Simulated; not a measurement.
# Counting the atoms in a cell of TaN

TaN (space group Ibam, No. 72); a = 4.382 Å, b = 8.891 Å and c = 4.307 Å. This is the relaxed structure, by PBEsol.

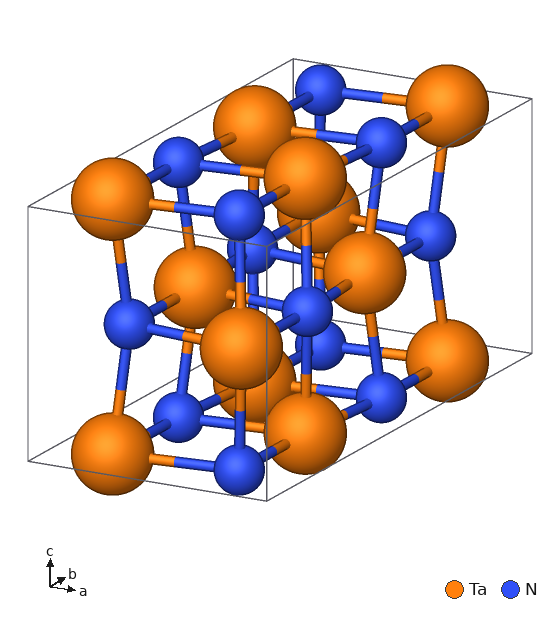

An atom on a face belongs half to this cell, one on an edge a quarter and one at a corner an eighth, since the neighbouring cells share it. That gives:

| element | place | drawn | share of each | atoms |
| --- | --- | --- | --- | --- |
| Ta | on a face | 8 | 1/2 | 4 |
| Ta | inside | 4 | 1 | 4 |
| N | on a face | 8 | 1/2 | 4 |
| N | inside | 4 | 1 | 4 |

So the cell holds 8 Ta and 8 N, which is eight formula units of TaN.

Its volume is 167.81 Å³ and the atoms in it weigh 1559.64 u, so the density is 1559.64 × 1.6605 / 167.81 = 15.43 g/cm³.

Measured cost: 2.8 min on 4 threads of Arm Neoverse V1, shared host (cell relaxation, PBEsol, TaN, 8 atoms, k-mesh 10×10×10, cutoff 420 eV).
